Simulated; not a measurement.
# SiAs+ (singlet): RKS PBE0, RPA-PBE over a scan of the distance Si1–As2, 6-31G

Aim: run SiAs+ (singlet) with these functionals over a scan of the distance Si1–As2, and hold them against the top wave-function level at the same points.

The runs use an electronic-structure code, Gaussian basis; 6-31G, all electrons in the functionals, frozen cores in the correlation of double hybrids and RPA.

To be run: RKS PBE0, RPA-PBE, at 1.858 Å; 2.095 Å; 2.340 Å; 2.621 Å; 2.871 Å; 3.224 Å; 3.763 Å; 4.272 Å; 5.218 Å; 6.344 Å; 8.015 Å (not every functional at every point).

34 further runs of the same task are left out: 1 for a known fault of the program, 26 that didn't finish, 7 set aside as unsound or not needed.

## Step 1: The geometry

The geometry derives from a PBE0/def2-TZVP stationary point (not a proven minimum). One bond is set to the value named and the two fragments are kept rigid. No spin-orbit coupling is included. The filled d shell of As may be among the frozen orbitals whatever the setting's name suggests; the logs give the count.

2 atoms, charge 1, spin multiplicity 1.

Atoms are counted from 1 here; the program's logs count them from 0.

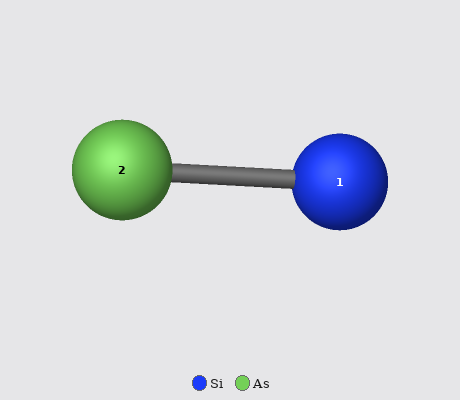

The geometry (silicon blue, arsenic green); atoms are numbered from 1 in the order of the file.

No dispersion term is added.

The geometry shown and the zero of energy belong to the point 2.340 Å. The yardstick, FCI, and other wave-function levels (R restricted, U unrestricted, valence and pair active spaces) come from earlier runs.

## Step 2: RKS PBE0, 1.858 Å

Input file in.yaml:

```yaml
crystal:
  periodic: [false, false, false]
  atoms:
    - {symbol: Si, position_ang: [0.000000, 0.000000, 0.000000]}
    - {symbol: As, position_ang: [0.000000, 0.000000, 1.858000]}
basis:
  gaussian: {orbitals: 6-31G}
total_charge: 1
hamiltonian: {xc: {name: PBE0}}
```

On the command line:

```sh
dft run in.yaml --threads 1 --pin off --events-out ev --progress --plain --max-ram 2393MiB
```

Output:

```text
Functional definition: PBE0
  name "PBE0"
  cite "Adamo & Barone, J. Chem. Phys. 110, 6158 (1999) doi:10.1063/1.478522"
  cite "Perdew, Burke & Ernzerhof, Phys. Rev. Lett. 77, 3865 (1996) doi:10.1103/PhysRevLett.77.3865"
  parent pbe
  parameter a = 0.25
  parameter kappa = 0.804
  parameter beta = 0.06672455060314922
  exchange = (1 - a)*pbe_x(kappa = kappa, mu = beta*pi^2/3) + a*exact_x
  correlation = pbe_c(beta = beta)
390 factors; integrals over basis functions are off by at most 2.0e-4 eV
mean field evaluation 1: about -68681.3810 eV, gradient 2.6e1 eV
mean field evaluation 2: about -68658.9217 eV, gradient 7.7e1 eV
mean field evaluation 4: about -68684.1655 eV, gradient 1.8e0 eV
mean field evaluation 8: about -68684.1890 eV, gradient 3.1e-2 eV
mean field evaluation 16: about -68683.2474 eV, gradient 7.1e0 eV
mean field -68684.18897583 eV, -2524.0973890465 hartree, gradient 1.2e-5 eV, S^2 0.000000; 1 other end points of the search recorded, 0 dependent functions left out
reference -68684.18899647 eV, -2524.0973898047 hartree; 23, 23 occupied and 19, 19 virtual orbitals, 390 factors
Total energy: -68684.18899647 eV, -2524.0973898047 hartree
```

It took 0.72 s on 1 thread of Intel Xeon Platinum 8488C, shared host.

## Step 3: RKS PBE0, 2.095 Å

Input file in.yaml:

```yaml
crystal:
  periodic: [false, false, false]
  atoms:
    - {symbol: Si, position_ang: [0.000000, 0.000000, 0.000000]}
    - {symbol: As, position_ang: [0.000000, 0.000000, 2.095000]}
basis:
  gaussian: {orbitals: 6-31G}
total_charge: 1
hamiltonian: {xc: {name: PBE0}}
```

Same command.

Output, shortened:

```text
Functional definition: PBE0
  name "PBE0"
  cite "Adamo & Barone, J. Chem. Phys. 110, 6158 (1999) doi:10.1063/1.478522"
  cite "Perdew, Burke & Ernzerhof, Phys. Rev. Lett. 77, 3865 (1996) doi:10.1103/PhysRevLett.77.3865"
  parent pbe
[...]
390 factors; integrals over basis functions are off by at most 2.5e-4 eV
[...]
mean field -68685.22210415 eV, -2524.1353558118 hartree, gradient 6.6e-6 eV, S^2 0.000000; 9 other end points of the search recorded, 0 dependent functions left out
reference -68685.22212451 eV, -2524.1353565602 hartree; 23, 23 occupied and 19, 19 virtual orbitals, 390 factors
Total energy: -68685.22212451 eV, -2524.1353565602 hartree
```

It took 3.3 s on 1 thread of Intel Xeon Platinum 8488C, shared host.

## Step 4: RKS PBE0, 2.340 Å

Input file in.yaml:

```yaml
crystal:
  periodic: [false, false, false]
  atoms:
    - {symbol: Si, position_ang: [0.000000, 0.000000, 0.000000]}
    - {symbol: As, position_ang: [0.000000, 0.000000, 2.339600]}
basis:
  gaussian: {orbitals: 6-31G}
total_charge: 1
hamiltonian: {xc: {name: PBE0}}
```

The command is unchanged.

Output, shortened:

```text
Functional definition: PBE0
  name "PBE0"
  cite "Adamo & Barone, J. Chem. Phys. 110, 6158 (1999) doi:10.1063/1.478522"
  cite "Perdew, Burke & Ernzerhof, Phys. Rev. Lett. 77, 3865 (1996) doi:10.1103/PhysRevLett.77.3865"
  parent pbe
[...]
390 factors; integrals over basis functions are off by at most 4.1e-4 eV
[...]
a density is far from that of the atoms, so the factors are made again for it
407 factors; integrals over basis functions are off by at most 1.6e-4 eV
[...]
mean field -68685.95317110 eV, -2524.1622220268 hartree, gradient 6.7e-6 eV, S^2 0.000000; 4 other end points of the search recorded, 0 dependent functions left out
reference -68685.95319178 eV, -2524.1622227868 hartree; 23, 23 occupied and 19, 19 virtual orbitals, 407 factors
Total energy: -68685.95319178 eV, -2524.1622227868 hartree
```

Wall time 2.5 s (1 thread of Intel Xeon Platinum 8488C, shared host).

## Step 5: RKS PBE0, 2.621 Å

Input file in.yaml:

```yaml
crystal:
  periodic: [false, false, false]
  atoms:
    - {symbol: Si, position_ang: [0.000000, 0.000000, 0.000000]}
    - {symbol: As, position_ang: [0.000000, 0.000000, 2.621000]}
basis:
  gaussian: {orbitals: 6-31G}
total_charge: 1
hamiltonian: {xc: {name: PBE0}}
```

Launched as before.

Output, shortened:

```text
Functional definition: PBE0
  name "PBE0"
  cite "Adamo & Barone, J. Chem. Phys. 110, 6158 (1999) doi:10.1063/1.478522"
  cite "Perdew, Burke & Ernzerhof, Phys. Rev. Lett. 77, 3865 (1996) doi:10.1103/PhysRevLett.77.3865"
  parent pbe
[...]
390 factors; integrals over basis functions are off by at most 4.9e-4 eV
[...]
mean field -68685.87094162 eV, -2524.1592001491 hartree, gradient 7.4e-5 eV, S^2 0.000000; 2 other end points of the search recorded, 0 dependent functions left out
reference -68685.87096247 eV, -2524.1592009151 hartree; 23, 23 occupied and 19, 19 virtual orbitals, 390 factors
Total energy: -68685.87096247 eV, -2524.1592009151 hartree
```

It took 1.1 s on 1 thread of Intel Xeon Platinum 8488C, shared host.

From 2.340 Å: +7.9 kJ/mol.

## Step 6: RKS PBE0, 2.871 Å

Input file in.yaml:

```yaml
crystal:
  periodic: [false, false, false]
  atoms:
    - {symbol: Si, position_ang: [0.000000, 0.000000, 0.000000]}
    - {symbol: As, position_ang: [0.000000, 0.000000, 2.871000]}
basis:
  gaussian: {orbitals: 6-31G}
total_charge: 1
hamiltonian: {xc: {name: PBE0}}
```

Same command.

Output, shortened:

```text
Functional definition: PBE0
  name "PBE0"
  cite "Adamo & Barone, J. Chem. Phys. 110, 6158 (1999) doi:10.1063/1.478522"
  cite "Perdew, Burke & Ernzerhof, Phys. Rev. Lett. 77, 3865 (1996) doi:10.1103/PhysRevLett.77.3865"
  parent pbe
[...]
390 factors; integrals over basis functions are off by at most 5.2e-4 eV
[...]
mean field -68685.42968473 eV, -2524.1429842573 hartree, gradient 1.2e-5 eV, S^2 0.000000; 2 other end points of the search recorded, 0 dependent functions left out
reference -68685.42970578 eV, -2524.1429850312 hartree; 23, 23 occupied and 19, 19 virtual orbitals, 390 factors
Total energy: -68685.42970578 eV, -2524.1429850312 hartree
```

Run time: 1.1 s. Hardware: 1 thread of Intel Xeon Platinum 8488C, shared host.

From 2.340 Å: +50.5 kJ/mol.

## Step 7: RKS PBE0, 3.224 Å

Input file in.yaml:

```yaml
crystal:
  periodic: [false, false, false]
  atoms:
    - {symbol: Si, position_ang: [0.000000, 0.000000, 0.000000]}
    - {symbol: As, position_ang: [0.000000, 0.000000, 3.224000]}
basis:
  gaussian: {orbitals: 6-31G}
total_charge: 1
hamiltonian: {xc: {name: PBE0}}
```

Same command.

Output, shortened:

```text
Functional definition: PBE0
  name "PBE0"
  cite "Adamo & Barone, J. Chem. Phys. 110, 6158 (1999) doi:10.1063/1.478522"
  cite "Perdew, Burke & Ernzerhof, Phys. Rev. Lett. 77, 3865 (1996) doi:10.1103/PhysRevLett.77.3865"
  parent pbe
[...]
390 factors; integrals over basis functions are off by at most 5.4e-4 eV
[...]
mean field -68684.65624048 eV, -2524.1145607057 hartree, gradient 6.8e-6 eV, S^2 0.000000; 2 other end points of the search recorded, 0 dependent functions left out
reference -68684.65626202 eV, -2524.1145614972 hartree; 23, 23 occupied and 19, 19 virtual orbitals, 390 factors
Total energy: -68684.65626202 eV, -2524.1145614972 hartree
```

It took 0.97 s on 1 thread of Intel Xeon Platinum 8488C, shared host.

From 2.340 Å: +125.1 kJ/mol.

## Step 8: RKS PBE0, 3.763 Å

Input file in.yaml:

```yaml
crystal:
  periodic: [false, false, false]
  atoms:
    - {symbol: Si, position_ang: [0.000000, 0.000000, 0.000000]}
    - {symbol: As, position_ang: [0.000000, 0.000000, 3.763000]}
basis:
  gaussian: {orbitals: 6-31G}
total_charge: 1
hamiltonian: {xc: {name: PBE0}}
```

The command is unchanged.

Output, shortened:

```text
Functional definition: PBE0
  name "PBE0"
  cite "Adamo & Barone, J. Chem. Phys. 110, 6158 (1999) doi:10.1063/1.478522"
  cite "Perdew, Burke & Ernzerhof, Phys. Rev. Lett. 77, 3865 (1996) doi:10.1103/PhysRevLett.77.3865"
  parent pbe
[...]
390 factors; integrals over basis functions are off by at most 5.7e-4 eV
[...]
mean field -68683.58602559 eV, -2524.0752310336 hartree, gradient 3.6e-6 eV, S^2 0.000000; 5 other end points of the search recorded, 0 dependent functions left out
reference -68683.58604816 eV, -2524.0752318633 hartree; 23, 23 occupied and 19, 19 virtual orbitals, 390 factors
Total energy: -68683.58604816 eV, -2524.0752318633 hartree
```

It took 1.3 s on 1 thread of Intel Xeon Platinum 8488C, shared host.

From 2.340 Å: +228.4 kJ/mol.

## Step 9: RKS PBE0, 4.272 Å

Input file in.yaml:

```yaml
crystal:
  periodic: [false, false, false]
  atoms:
    - {symbol: Si, position_ang: [0.000000, 0.000000, 0.000000]}
    - {symbol: As, position_ang: [0.000000, 0.000000, 4.272000]}
basis:
  gaussian: {orbitals: 6-31G}
total_charge: 1
hamiltonian: {xc: {name: PBE0}}
```

Launched as before.

Output, shortened:

```text
Functional definition: PBE0
  name "PBE0"
  cite "Adamo & Barone, J. Chem. Phys. 110, 6158 (1999) doi:10.1063/1.478522"
  cite "Perdew, Burke & Ernzerhof, Phys. Rev. Lett. 77, 3865 (1996) doi:10.1103/PhysRevLett.77.3865"
  parent pbe
[...]
390 factors; integrals over basis functions are off by at most 5.8e-4 eV
[...]
mean field -68682.88119133 eV, -2524.0493288523 hartree, gradient 1.6e-5 eV, S^2 0.000000; 5 other end points of the search recorded, 0 dependent functions left out
reference -68682.88121503 eV, -2524.0493297235 hartree; 23, 23 occupied and 19, 19 virtual orbitals, 390 factors
Total energy: -68682.88121503 eV, -2524.0493297235 hartree
```

It took 2.1 s on 1 thread of Intel Xeon Platinum 8488C, shared host.

From 2.340 Å: +296.4 kJ/mol.

## Step 10: RKS PBE0, 5.218 Å

Input file in.yaml:

```yaml
crystal:
  periodic: [false, false, false]
  atoms:
    - {symbol: Si, position_ang: [0.000000, 0.000000, 0.000000]}
    - {symbol: As, position_ang: [0.000000, 0.000000, 5.218000]}
basis:
  gaussian: {orbitals: 6-31G}
total_charge: 1
hamiltonian: {xc: {name: PBE0}}
```

Same command.

Output, shortened:

```text
Functional definition: PBE0
  name "PBE0"
  cite "Adamo & Barone, J. Chem. Phys. 110, 6158 (1999) doi:10.1063/1.478522"
  cite "Perdew, Burke & Ernzerhof, Phys. Rev. Lett. 77, 3865 (1996) doi:10.1103/PhysRevLett.77.3865"
  parent pbe
[...]
390 factors; integrals over basis functions are off by at most 6.0e-4 eV
[...]
mean field -68682.31610798 eV, -2524.0285624224 hartree, gradient 5.5e-6 eV, S^2 0.000000; 4 other end points of the search recorded, 0 dependent functions left out
reference -68682.31613389 eV, -2524.0285633745 hartree; 23, 23 occupied and 19, 19 virtual orbitals, 390 factors
Total energy: -68682.31613389 eV, -2524.0285633745 hartree
```

It took 1.8 s on 1 thread of Intel Xeon Platinum 8488C, shared host.

From 2.340 Å: +350.9 kJ/mol.

## Step 11: RKS PBE0, 6.344 Å

Input file in.yaml:

```yaml
crystal:
  periodic: [false, false, false]
  atoms:
    - {symbol: Si, position_ang: [0.000000, 0.000000, 0.000000]}
    - {symbol: As, position_ang: [0.000000, 0.000000, 6.344000]}
basis:
  gaussian: {orbitals: 6-31G}
total_charge: 1
hamiltonian: {xc: {name: PBE0}}
```

The command is unchanged.

Output, shortened:

```text
Functional definition: PBE0
  name "PBE0"
  cite "Adamo & Barone, J. Chem. Phys. 110, 6158 (1999) doi:10.1063/1.478522"
  cite "Perdew, Burke & Ernzerhof, Phys. Rev. Lett. 77, 3865 (1996) doi:10.1103/PhysRevLett.77.3865"
  parent pbe
[...]
390 factors; integrals over basis functions are off by at most 6.2e-4 eV
[...]
mean field -68682.13405646 eV, -2524.0218721525 hartree, gradient 5.7e-6 eV, S^2 0.000000; 4 other end points of the search recorded, 0 dependent functions left out
reference -68682.13408449 eV, -2524.0218731825 hartree; 23, 23 occupied and 19, 19 virtual orbitals, 390 factors
Total energy: -68682.13408449 eV, -2524.0218731825 hartree
```

It took 1.8 s on 1 thread of Intel Xeon Platinum 8488C, shared host.

From 2.340 Å: +368.5 kJ/mol.

## Step 12: RPA-PBE, 1.858 Å

Input file in.yaml:

```yaml
crystal:
  periodic: [false, false, false]
  atoms:
    - {symbol: Si, position_ang: [0.000000, 0.000000, 0.000000]}
    - {symbol: As, position_ang: [0.000000, 0.000000, 1.858000]}
basis:
  gaussian: {orbitals: 6-31G}
total_charge: 1
magnetization: {spin_polarized: true, initial_magnetization: 0}
hamiltonian: {xc: {name: PBE}}
correlation: {method: rpa, electrons: outside_noble_gas}
```

Same command.

Output, shortened:

```text
Functional definition: PBE
  name "PBE"
  cite "Perdew, Burke & Ernzerhof, Phys. Rev. Lett. 77, 3865 (1996) doi:10.1103/PhysRevLett.77.3865"
  parent pbe
[...]
390 factors; integrals over basis functions are off by at most 2.0e-4 eV
[...]
mean field -68682.21659330 eV, -2524.0249053253 hartree, gradient 2.9e-6 eV, S^2 0.691322; 17 other end points of the search recorded, 0 dependent functions left out
19 core orbitals not correlated: weight in the atoms' cores, before any rotation towards them, 0.997 or more for the frozen orbitals, at most 0.001 for the correlated occupied ones
reference -68634.51964513 eV, -2522.2720748101 hartree; 4, 4 occupied and 19, 19 virtual orbitals, 390 factors
Total energy: -68639.54525418 eV, -2522.4567625362 hartree
```

Run time: 6 s. Hardware: 1 thread of Intel Xeon Platinum 8488C, shared host.

From the report: ⟨S²⟩ of the determinant 0.691 (pure singlet: 0.00). The determinant is far from a pure spin state, so its energy mixes those of several spin states (harmless only where they are near-degenerate, as at dissociation).

## Step 13: RPA-PBE, 2.095 Å

Changes to in.yaml since step 12:

```diff
@@ -4,3 +4,3 @@
     - {symbol: Si, position_ang: [0.000000, 0.000000, 0.000000]}
-    - {symbol: As, position_ang: [0.000000, 0.000000, 1.858000]}
+    - {symbol: As, position_ang: [0.000000, 0.000000, 2.095000]}
 basis:
```

Launched as before.

Output, shortened:

```text
Functional definition: PBE
  name "PBE"
  cite "Perdew, Burke & Ernzerhof, Phys. Rev. Lett. 77, 3865 (1996) doi:10.1103/PhysRevLett.77.3865"
  parent pbe
[...]
390 factors; integrals over basis functions are off by at most 2.5e-4 eV
[...]
mean field -68683.79778740 eV, -2524.0830131366 hartree, gradient 1.4e-6 eV, S^2 1.009228; 19 other end points of the search recorded, 0 dependent functions left out
19 core orbitals not correlated: weight in the atoms' cores, before any rotation towards them, 0.998 or more for the frozen orbitals, at most 0.001 for the correlated occupied ones
reference -68636.61577205 eV, -2522.3491060537 hartree; 4, 4 occupied and 19, 19 virtual orbitals, 390 factors
Total energy: -68641.36929578 eV, -2522.5237948288 hartree
```

Wall time 13 s (1 thread of Intel Xeon Platinum 8488C, shared host).

From the report: ⟨S²⟩ of the determinant 1.009 (pure singlet: 0.00). The determinant is far from a pure spin state, so its energy mixes those of several spin states (harmless only where they are near-degenerate, as at dissociation).

## Step 14: RPA-PBE, 2.340 Å

Changes to in.yaml since step 13:

```diff
@@ -4,3 +4,3 @@
     - {symbol: Si, position_ang: [0.000000, 0.000000, 0.000000]}
-    - {symbol: As, position_ang: [0.000000, 0.000000, 2.095000]}
+    - {symbol: As, position_ang: [0.000000, 0.000000, 2.339600]}
 basis:
```

Launched as before.

Output, shortened:

```text
Functional definition: PBE
  name "PBE"
  cite "Perdew, Burke & Ernzerhof, Phys. Rev. Lett. 77, 3865 (1996) doi:10.1103/PhysRevLett.77.3865"
  parent pbe
[...]
390 factors; integrals over basis functions are off by at most 4.1e-4 eV
[...]
mean field -68684.31409505 eV, -2524.1019870929 hartree, gradient 2.0e-6 eV, S^2 1.000030; 20 other end points of the search recorded, 0 dependent functions left out
19 core orbitals not correlated: weight in the atoms' cores, before any rotation towards them, 0.999 or more for the frozen orbitals, at most 0.000 for the correlated occupied ones
reference -68637.40469816 eV, -2522.3780985535 hartree; 4, 4 occupied and 19, 19 virtual orbitals, 390 factors
Total energy: -68641.96758620 eV, -2522.5457815960 hartree
```

It took 10 s on 1 thread of Intel Xeon Platinum 8488C, shared host.

From the report: ⟨S²⟩ of the determinant 1.000 (pure singlet: 0.00). The determinant is far from a pure spin state, so its energy mixes those of several spin states (harmless only where they are near-degenerate, as at dissociation).

## Step 15: RPA-PBE, 2.621 Å

Changes to in.yaml since step 14:

```diff
@@ -4,3 +4,3 @@
     - {symbol: Si, position_ang: [0.000000, 0.000000, 0.000000]}
-    - {symbol: As, position_ang: [0.000000, 0.000000, 2.339600]}
+    - {symbol: As, position_ang: [0.000000, 0.000000, 2.621000]}
 basis:
```

The command is unchanged.

Output, shortened:

```text
Functional definition: PBE
  name "PBE"
  cite "Perdew, Burke & Ernzerhof, Phys. Rev. Lett. 77, 3865 (1996) doi:10.1103/PhysRevLett.77.3865"
  parent pbe
[...]
390 factors; integrals over basis functions are off by at most 4.9e-4 eV
[...]
mean field -68684.31768472 eV, -2524.1021190109 hartree, gradient 1.2e-6 eV, S^2 1.000030; 18 other end points of the search recorded, 0 dependent functions left out
19 core orbitals not correlated: weight in the atoms' cores, before any rotation towards them, 1.000 or more for the frozen orbitals, at most 0.000 for the correlated occupied ones
reference -68637.17767650 eV, -2522.3697556612 hartree; 4, 4 occupied and 19, 19 virtual orbitals, 390 factors
Total energy: -68642.06139838 eV, -2522.5492291301 hartree
```

Run time: 8 s. Hardware: 1 thread of Intel Xeon Platinum 8488C, shared host.

From the report: ⟨S²⟩ of the determinant 1.000 (pure singlet: 0.00). The determinant is far from a pure spin state, so its energy mixes those of several spin states (harmless only where they are near-degenerate, as at dissociation).

From 2.340 Å: -9.1 kJ/mol.

## Step 16: RPA-PBE, 2.871 Å

Changes to in.yaml since step 15:

```diff
@@ -4,3 +4,3 @@
     - {symbol: Si, position_ang: [0.000000, 0.000000, 0.000000]}
-    - {symbol: As, position_ang: [0.000000, 0.000000, 2.621000]}
+    - {symbol: As, position_ang: [0.000000, 0.000000, 2.871000]}
 basis:
```

Same command.

Output, shortened:

```text
Functional definition: PBE
  name "PBE"
  cite "Perdew, Burke & Ernzerhof, Phys. Rev. Lett. 77, 3865 (1996) doi:10.1103/PhysRevLett.77.3865"
  parent pbe
[...]
390 factors; integrals over basis functions are off by at most 5.2e-4 eV
[...]
mean field -68683.95621995 eV, -2524.0888354255 hartree, gradient 9.9e-6 eV, S^2 1.000032; 22 other end points of the search recorded, 0 dependent functions left out
19 core orbitals not correlated: weight in the atoms' cores, before any rotation towards them, 1.000 or more for the frozen orbitals, at most 0.000 for the correlated occupied ones
reference -68636.62057989 eV, -2522.3492827387 hartree; 4, 4 occupied and 19, 19 virtual orbitals, 390 factors
Total energy: -68641.83649245 eV, -2522.5409639898 hartree
```

It took 11 s on 1 thread of Intel Xeon Platinum 8488C, shared host.

From the report: ⟨S²⟩ of the determinant 1.000 (pure singlet: 0.00). The determinant is far from a pure spin state, so its energy mixes those of several spin states (harmless only where they are near-degenerate, as at dissociation).

From 2.340 Å: +12.6 kJ/mol.

## Step 17: RPA-PBE, 3.224 Å

Changes to in.yaml since step 16:

```diff
@@ -4,3 +4,3 @@
     - {symbol: Si, position_ang: [0.000000, 0.000000, 0.000000]}
-    - {symbol: As, position_ang: [0.000000, 0.000000, 2.871000]}
+    - {symbol: As, position_ang: [0.000000, 0.000000, 3.224000]}
 basis:
```

Launched as before.

Output, shortened:

```text
Functional definition: PBE
  name "PBE"
  cite "Perdew, Burke & Ernzerhof, Phys. Rev. Lett. 77, 3865 (1996) doi:10.1103/PhysRevLett.77.3865"
  parent pbe
[...]
390 factors; integrals over basis functions are off by at most 5.4e-4 eV
[...]
mean field -68683.29563986 eV, -2524.0645595549 hartree, gradient 3.3e-6 eV, S^2 1.000033; 22 other end points of the search recorded, 0 dependent functions left out
19 core orbitals not correlated: weight in the atoms' cores, before any rotation towards them, 1.000 or more for the frozen orbitals, at most 0.000 for the correlated occupied ones
reference -68635.69380109 eV, -2522.3152242460 hartree; 4, 4 occupied and 19, 19 virtual orbitals, 390 factors
Total energy: -68641.40210472 eV, -2522.5250005350 hartree
```

Run time: 10 s. Hardware: 1 thread of Intel Xeon Platinum 8488C, shared host.

From the report: ⟨S²⟩ of the determinant 1.000 (pure singlet: 0.00). The determinant is far from a pure spin state, so its energy mixes those of several spin states (harmless only where they are near-degenerate, as at dissociation).

From 2.340 Å: +54.6 kJ/mol.

[end of part 1 of 2]
